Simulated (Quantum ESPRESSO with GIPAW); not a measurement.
## 29Si and 19F NMR of Cs2SiF6, calculated

Wanted: NMR shieldings for each site of Cs2SiF6.

Main program and level: Quantum ESPRESSO with GIPAW 8.0dev (patched build); DFT, PBEsol, plane-wave PAW (pslibrary 1.0.0 recipes), scalar-relativistic, GIPAW; a patched development version of the program.

### 1. The structure

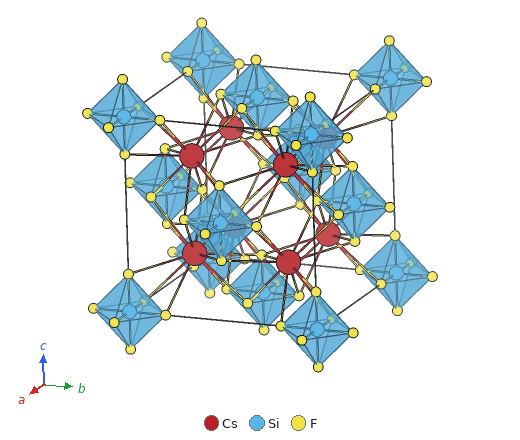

The cell as given, slightly off an axis (caesium red, silicon blue, fluorine yellow). This picture shows the conventional cell, with its axes. Some periodic images of atoms are drawn too.

The cell is an entry of the Crystallography Open Database; it need not be the form that is stable at ambient conditions.

This structure had its atoms relaxed beforehand (DFT, PBEsol, plane-wave PAW (pslibrary 1.0.0 recipes), Quantum ESPRESSO with GIPAW), starting from the database entry, since shieldings follow bond lengths closely.

### 2. Ground state

GIPAW is a response on top of the ground state, so the wavefunctions come first. Their errors pass straight into the induced current, hence the tight threshold. No empty states are asked for: the response is solved without them. The mesh has a spacing of 0.41 Å⁻¹ at most. The PAW files were made with ld1.x from the pslibrary 1.0.0 recipes, with GIPAW reconstruction switched on (the recipe of F and Cs slightly mended, as the packaged one fails to give a sound file).

scf.in reads:

```
&control
  calculation = 'scf'
  prefix = 'x'
  outdir = './tmp/'
  pseudo_dir = './'
/
&system
  ibrav = 0
  nat = 9
  ntyp = 3
  ecutwfc = 55
  ecutrho = 330
  nbnd = 32
/
&electrons
  conv_thr = 1.0d-10
  mixing_beta = 0.7
  electron_maxstep = 100
/
ATOMIC_SPECIES
  Cs 132.905 Cs.pbesol-spnd-kjpaw_psl.1.0.0-gipaw.UPF
  Si 28.085 Si.pbesol-n-kjpaw_psl.1.0.0-gipaw.UPF
  F 18.998 F.pbesol-n-kjpaw_psl.1.0.0-gipaw.UPF
CELL_PARAMETERS angstrom
  0.00000000 4.44500000 4.44500000
  4.44500000 0.00000000 4.44500000
  4.44500000 4.44500000 0.00000000
ATOMIC_POSITIONS crystal
  Cs 0.75000000 0.75000000 0.75000000
  Cs 0.25000000 0.25000000 0.25000000
  Si -0.00000000 0.00000000 0.00000000
  F 0.80753328 0.80753328 0.19246672
  F 0.19246672 0.19246672 0.80753328
  F 0.80753328 0.19246672 0.80753328
  F 0.19246672 0.80753328 0.80753328
  F 0.19246672 0.80753328 0.19246672
  F 0.80753328 0.19246672 0.19246672
K_POINTS automatic
  3 3 3 0 0 0
```

The run is started by

```console
> mpirun -np 4 pw.x -nk 4 -in scf.in > scf.out
```

Log:

```text
using ibrav=0 with symmetry is DISCOURAGED, use correct ibrav instead

     bravais-lattice index     =            0
     lattice parameter (alat)  =      11.8792  a.u.
     unit-cell volume          =    1185.3371 (a.u.)^3
     number of atoms/cell      =            9
     number of atomic types    =            3
     number of electrons       =        64.00
     number of Kohn-Sham states=           32
     kinetic-energy cutoff     =      55.0000  Ry
     charge density cutoff     =     330.0000  Ry
     scf convergence threshold =      1.0E-10
     mixing beta               =       0.7000
     number of iterations used =            8  plain     mixing
     Exchange-correlation= SLA-PW-PSX-PSC
                           (   1   4  10   8   0   0   0)
[...]
Cs                9.00   132.90500     Cs( 1.00)
     Si                4.00    28.08500     Si( 1.00)
     F                 7.00    18.99800     F ( 1.00)

     48 Sym. Ops., with inversion, found
[...]
number of k points=     4
[...]
Dense  grid:   120021 G-vectors     FFT dimensions: (  72,  72,  72)

     Smooth grid:    65427 G-vectors     FFT dimensions: (  60,  60,  60)

     Check: negative core charge=   -0.000002

     Initial potential from superposition of free atoms

     starting charge      63.9214, renormalised to      64.0000
     Starting wfcs are   38 randomized atomic wfcs

     Self-consistent Calculation

     iteration #  1     ecut=    55.00 Ry     beta= 0.70
     Davidson diagonalization with overlap
     ethr =  1.00E-02,  avg # of iterations =  2.0

     total energy              =   -1217.93288427 Ry
     estimated scf accuracy    <       0.82499048 Ry

     iteration #  2     ecut=    55.00 Ry     beta= 0.70
     Davidson diagonalization with overlap
     ethr =  1.29E-03,  avg # of iterations =  3.0

     total energy              =   -1218.19248905 Ry
     estimated scf accuracy    <       0.65321779 Ry

     iteration #  3     ecut=    55.00 Ry     beta= 0.70
     Davidson diagonalization with overlap
     ethr =  1.02E-03,  avg # of iterations =  2.0

     total energy              =   -1218.30613040 Ry
     estimated scf accuracy    <       0.00586786 Ry

[...]
total energy              =   -1218.31048877 Ry
[...]
iteration # 10     ecut=    55.00 Ry     beta= 0.70
     Davidson diagonalization with overlap
     ethr =  2.18E-12,  avg # of iterations =  5.8

     total energy              =   -1218.31048877 Ry
     estimated scf accuracy    <          5.7E-10 Ry

     iteration # 11     ecut=    55.00 Ry     beta= 0.70
     Davidson diagonalization with overlap
     ethr =  8.85E-13,  avg # of iterations =  2.8

     End of self-consistent calculation
     [one-electron energies left out]

!    total energy              =   -1218.31048877 Ry
     total all-electron energy =    -32910.715416 Ry
     estimated scf accuracy    <          2.0E-12 Ry

     The total energy is the sum of the following terms:
     one-electron contribution =    -239.09518630 Ry
     hartree contribution      =     156.56174485 Ry
     xc contribution           =    -105.49069630 Ry
     ewald contribution        =    -218.03585735 Ry
     one-center paw contrib.   =    -812.25049368 Ry

     convergence has been achieved in  11 iterations
[...]
JOB DONE.
```

Wall time 19 s (4 MPI ranks of Arm Neoverse V2, shared host); peak memory 0.92 GiB; 75 s of CPU time.

It converged in 11 cycles to an estimated accuracy of 2e-12 Ry, on 4 irreducible k-points.

### 3. GIPAW: job nmr

A uniform field breaks periodicity, so gipaw.x applies it as a wave of small q and takes the limit. It solves for the first-order states, builds the induced current and gets the field at each nucleus by Biot–Savart; the PAW spheres add what the smooth waves miss near the nuclei. pawproj makes the reconstruction use the PAW data sets' own projectors.

nmr.in reads:

```
&inputgipaw
  job = 'nmr'
  prefix = 'x'
  tmp_dir = './tmp/'
  restart_mode = 'from_scratch'
  verbosity = 'low'
  q_gipaw = 0.01
  spline_ps = .true.
  conv_threshold = 1.0d-11
  use_nmr_macroscopic_shape = .false.
  pawproj(1) = .true.
  pawproj(2) = .true.
  pawproj(3) = .true.
/
```

The run is started by

```console
> mpirun -np 4 gipaw.x -in nmr.in > nmr.out
```

Log:

```text
[banner, memory and clock lines left out]
[a note of our patched build left out]

     Parallelizing q-star over 1 images

     IMPORTANT: XC functional enforced from input :
     Exchange-correlation= PBESOL
                           (   1   4  10   8   0   0   0)
     Any further DFT definition will be discarded
     Please, verify this is what you really want

     Check: negative core charge=   -0.000002
[...]
projs nearly linearly dependent: l=0  n1,n2= 1, 2  s=  0.99599683
[...]
alpha_pv=     43.0625 eV

     spline_ps is .false., expect some extrapolation errors

     q-space interpolation up to    66.00 Rydberg

     GIPAW job: nmr
     NMR macroscopic correction: no
[...]
Computing the magnetic susceptibility     isolve=0    ethr=  0.1000E-10
     Starting from scratch
     k-point #    1 of     4      pool #  1    cpu time:       1.4
[...]
End of magnetic susceptibility calculation

     f-sum rule (1st term):
           -59.9488          0.0000          0.0000
             0.0000        -59.9488          0.0000
             0.0000          0.0000        -59.9488

     f-sum rule (2nd term):
            -1.9487          0.0000          0.0000
             0.0000         -1.9487          0.0000
             0.0000          0.0000         -1.9487

     f-sum rule (should be   -61.8802):
           -61.8975          0.0000          0.0000
             0.0000        -61.8975          0.0000
             0.0000          0.0000        -61.8975

[... susceptibilities left out ...]
     Contributions to the NMR chemical shifts: -------------------------------

     Macroscopic shape contribution in ppm:                    0.00
             0.0000          0.0000          0.0000
             0.0000          0.0000          0.0000
             0.0000          0.0000          0.0000

     Core contribution in ppm:

     Atom  1  Cs  pos: (  1.060660  1.060660  1.060660)  core sigma:        5983.18
     Atom  2  Cs  pos: (  0.353553  0.353553  0.353553)  core sigma:        5983.18
     Atom  3  Si  pos: (  0.000000  0.000000  0.000000)  core sigma:         836.91
     Atom  4  F   pos: (  0.707107  0.707107  1.142025)  core sigma:         305.83
     Atom  5  F   pos: (  0.707107  0.707107  0.272189)  core sigma:         305.83
     Atom  6  F   pos: (  0.707107  1.142025  0.707107)  core sigma:         305.83
     Atom  7  F   pos: (  1.142025  0.707107  0.707107)  core sigma:         305.83
     Atom  8  F   pos: (  0.707107  0.272189  0.707107)  core sigma:         305.83
     Atom  9  F   pos: (  0.272189  0.707107  0.707107)  core sigma:         305.83

     Bare contribution in ppm:

     Atom  1  Cs  pos: (  1.060660  1.060660  1.060660)  bare sigma:          98.55
[...]
Atom  2  Cs  pos: (  0.353553  0.353553  0.353553)  bare sigma:          98.55
[...]
Atom  3  Si  pos: (  0.000000  0.000000  0.000000)  bare sigma:         -25.87
[...]
Atom  4  F   pos: (  0.707107  0.707107  1.142025)  bare sigma:          82.29
[...]
Atom  5  F   pos: (  0.707107  0.707107  0.272189)  bare sigma:          82.29
[...]
Atom  6  F   pos: (  0.707107  1.142025  0.707107)  bare sigma:          82.29
[...]
Atom  7  F   pos: (  1.142025  0.707107  0.707107)  bare sigma:          82.29
[...]
Atom  8  F   pos: (  0.707107  0.272189  0.707107)  bare sigma:          82.29
[...]
Atom  9  F   pos: (  0.272189  0.707107  0.707107)  bare sigma:          82.29
[...]
Diamagnetic contribution in ppm:

     Atom  1  Cs  pos: (  1.060660  1.060660  1.060660)  dia sigma:         -22.59
[...]
Atom  2  Cs  pos: (  0.353553  0.353553  0.353553)  dia sigma:         -22.59
[...]
Atom  3  Si  pos: (  0.000000  0.000000  0.000000)  dia sigma:           1.60
[...]
Atom  4  F   pos: (  0.707107  0.707107  1.142025)  dia sigma:          43.21
[...]
Atom  5  F   pos: (  0.707107  0.707107  0.272189)  dia sigma:          43.21
[...]
Atom  6  F   pos: (  0.707107  1.142025  0.707107)  dia sigma:          43.21
[...]
Atom  7  F   pos: (  1.142025  0.707107  0.707107)  dia sigma:          43.21
[...]
Atom  8  F   pos: (  0.707107  0.272189  0.707107)  dia sigma:          43.21
[...]
Atom  9  F   pos: (  0.272189  0.707107  0.707107)  dia sigma:          43.21
[...]
Paramagnetic contribution in ppm:

     Atom  1  Cs  pos: (  1.060660  1.060660  1.060660)  para sigma:       -3002.80
[...]
Atom  2  Cs  pos: (  0.353553  0.353553  0.353553)  para sigma:       -3002.80
[...]
Atom  3  Si  pos: (  0.000000  0.000000  0.000000)  para sigma:        -319.63
[...]
Atom  4  F   pos: (  0.707107  0.707107  1.142025)  para sigma:         123.72
[...]
Atom  5  F   pos: (  0.707107  0.707107  0.272189)  para sigma:         123.72
[...]
Atom  6  F   pos: (  0.707107  1.142025  0.707107)  para sigma:         123.72
[...]
Atom  7  F   pos: (  1.142025  0.707107  0.707107)  para sigma:         123.72
[...]
Atom  8  F   pos: (  0.707107  0.272189  0.707107)  para sigma:         123.72
[...]
Atom  9  F   pos: (  0.272189  0.707107  0.707107)  para sigma:         123.72
[...]
Paramagnetic US occ-occ contribution in ppm:

     Atom  1  Cs  pos: (  1.060660  1.060660  1.060660)  para_oo sigma:          -4.07
[...]
Atom  2  Cs  pos: (  0.353553  0.353553  0.353553)  para_oo sigma:          -4.07
[...]
Atom  3  Si  pos: (  0.000000  0.000000  0.000000)  para_oo sigma:          -2.45
[...]
Atom  4  F   pos: (  0.707107  0.707107  1.142025)  para_oo sigma:          -1.47
[...]
Atom  5  F   pos: (  0.707107  0.707107  0.272189)  para_oo sigma:          -1.47
[...]
Atom  6  F   pos: (  0.707107  1.142025  0.707107)  para_oo sigma:          -1.47
[...]
Atom  7  F   pos: (  1.142025  0.707107  0.707107)  para_oo sigma:          -1.47
[...]
Atom  8  F   pos: (  0.707107  0.272189  0.707107)  para_oo sigma:          -1.47
[...]
Atom  9  F   pos: (  0.272189  0.707107  0.707107)  para_oo sigma:          -1.47
[...]
Paramagnetic US L_R Q_R contribution in ppm:

     Atom  1  Cs  pos: (  1.060660  1.060660  1.060660)  para_lq sigma:        2585.51
[...]
Atom  2  Cs  pos: (  0.353553  0.353553  0.353553)  para_lq sigma:        2585.51
[...]
Atom  3  Si  pos: (  0.000000  0.000000  0.000000)  para_lq sigma:          -7.84
[...]
Atom  4  F   pos: (  0.707107  0.707107  1.142025)  para_lq sigma:        -305.48
[...]
Atom  5  F   pos: (  0.707107  0.707107  0.272189)  para_lq sigma:        -305.48
[...]
Atom  6  F   pos: (  0.707107  1.142025  0.707107)  para_lq sigma:        -305.48
[...]
Atom  7  F   pos: (  1.142025  0.707107  0.707107)  para_lq sigma:        -305.48
[...]
Atom  8  F   pos: (  0.707107  0.272189  0.707107)  para_lq sigma:        -305.48
[...]
Atom  9  F   pos: (  0.272189  0.707107  0.707107)  para_lq sigma:        -305.48
[...]
Total NMR chemical shifts in ppm: ---------------------------------------
     (adopting the Simpson convention for anisotropy and asymmetry)-----------

     Atom  1  Cs  pos: (  1.060660  1.060660  1.060660)  Total sigma:        5637.77
          5637.7705         -0.0000          0.0000
            -0.0000       5637.7705         -0.0000
             0.0000         -0.0000       5637.7705

     Cs      1    anisotropy:      0.00    eta:    0.0000
[...]
Atom  2  Cs  pos: (  0.353553  0.353553  0.353553)  Total sigma:        5637.77
[... its tensor is left out ...]
     Atom  3  Si  pos: (  0.000000  0.000000  0.000000)  Total sigma:         482.72
           482.7151         -0.0000          0.0000
            -0.0000        482.7151         -0.0000
            -0.0000          0.0000        482.7151

     Si      3    anisotropy:      0.00    eta:    0.0000
[...]
Atom  4  F   pos: (  0.707107  0.707107  1.142025)  Total sigma:         248.10
           231.3265         -0.0000         -0.0000
            -0.0000        231.3265         -0.0000
            -0.0000          0.0000        281.6502

     F       4    anisotropy:     50.32    eta:    0.0000
[...]
Atom  5  F   pos: (  0.707107  0.707107  0.272189)  Total sigma:         248.10
[... its tensor is left out ...]
     Atom  6  F   pos: (  0.707107  1.142025  0.707107)  Total sigma:         248.10
[... its tensor is left out ...]
     Atom  7  F   pos: (  1.142025  0.707107  0.707107)  Total sigma:         248.10
[... its tensor is left out ...]
     Atom  8  F   pos: (  0.707107  0.272189  0.707107)  Total sigma:         248.10
[... its tensor is left out ...]
     Atom  9  F   pos: (  0.272189  0.707107  0.707107)  Total sigma:         248.10
[... its tensor is left out ...]
```

The job ended after 2 min (4 MPI ranks; peak memory 0.58 GiB; 8 min of CPU time).

The f-sum rule is met to 0.017 of 61.9 (0.03 %). Converged shieldings require that this miss be small, but a small miss does not prove them.

From the symmetric part of each tensor, with principal values σ11 ≤ σ22 ≤ σ33: σ_iso is their mean, the span is σ33 − σ11 and the skew 3(σ_iso − σ22)/span. (gipaw.x prints an anisotropy in another convention.)

```
site  atom no.  atoms in cell  σ_iso (ppm)  span (ppm)  skew
  Cs         1              2         5638           0     -
  Si         3              1        482.7         0.0     -
   F         4              6        248.1        50.3  1.00
```

The macroscopic shape term is switched off. For a spherical sample the valence susceptibility of this run would add about 8 ppm to every site, a rough estimate, since the susceptibility converges slowly and lacks part of the PAW terms. Differences within the crystal don't depend on it, but shieldings of different compounds can't be compared to better than a few ppm without it.

Cs and Si sit on cubic site symmetry, where the tensor must be isotropic. An axis of order three or more runs through F, so two principal values coincide and the skew is ±1. In this run the largest span is that of F (site symmetry 4mm), with principal values 231.3, 231.3 and 281.6 ppm. On F the most shielded direction lies along its short bond to Si: a field along the bond can't mix the bonding orbital with those across it, so the paramagnetic term is smallest there.

How the isotropic values are made up (ppm). The core part is that of the free atom's core; bare is the current of the smooth valence states; the last two are what the PAW spheres add to the diamagnetic and the paramagnetic current:

```csv
site,core,bare,"reconstruction, dia","reconstruction, para"
Cs,5983.2,98.5,-22.6,-421.4
Si,836.9,-25.9,1.6,-329.9
F,305.8,82.3,43.2,-183.2
```

### 4. From shieldings to shifts

Covalently bonded atoms count as neighbours within 1.18 times the sum of their radii. Otherwise a cation's neighbours lie within 1.2 times its shortest bond (1.3 for large cations, each anion's radius taken off where they differ), and an anion's are the cations that count it.

| site | atom no. | atoms in cell | surroundings | bonds (Å) | σ_iso (ppm) |
| --- | --- | --- | --- | --- | --- |
| Cs | 1 | 2 | CsF12 | 3.184 | 5638 |
| Si | 3 | 1 | SiF6 | 1.711 | 482.7 |
| F | 4 | 6 | bound to SiCs4 | 1.71 to 3.18 | 248.1 |

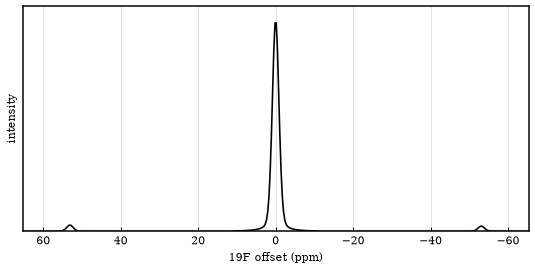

Simulated spectrum: 19F MAS at 30 kHz, 14.1 T (565.1 MHz), lines broadened by 2 ppm; the axis counts ppm from the isotropic position of F, as −Δσ; rigid lattice, with dipolar and J couplings left out. Lines over 1.5 % of the strongest (ppm: area): 53.1: 0.03, 0.0: 1.00, -53.1: 0.02. Spinning sidebands lie 53.1 ppm apart.

### 5. Summary of results

```yaml
29si_shielding_without_shape_term: 482.7 ppm
19f_shielding_without_shape_term: 248.1 ppm
133cs_shielding_without_shape_term: 5638 ppm
```

What this shows: 29Si has one site (SiF6), with isotropic shielding 482.7 ppm (shape term left out). A shift needs a reference, δ = σ_ref − σ, fixed on measured compounds; for 29Si of this kind at this level too few were at hand, or they scattered too widely about a line, so none is given. No sound run at another cutoff or mesh is at hand, so convergence rests on the f-sum rule and on experience with these files. Spin-orbit coupling is missing, which matters for Cs. The scalar-relativistic files are used with non-relativistic response operators, which weighs most on the heavy atoms' own shieldings. Groups such as SiF6 often reorient fast at room temperature, which averages anisotropies and couplings that this rigid-lattice calculation keeps whole. This build of gipaw.x prints that it is not audited and that its numbers are no references by themselves. It also reports spline_ps as false although the input sets it; why was not traced.

[Banner, clock, file and message-heading lines were taken out of the pw.x and gipaw.x logs.]

[Logs are printed without paths, hosts, clocks, repeated set-up lines and the standing remarks that a program may print on its own settings, such as how far it seeks lower states.]

[Hosts, paths, dates, database ids (printed as entryN), source tags and the programs' standing remarks are cut or masked in the printed files.]

[Where no reference line passes its bar on scatter, no shift is given, so a measured shift of this compound may stand uncompared.]
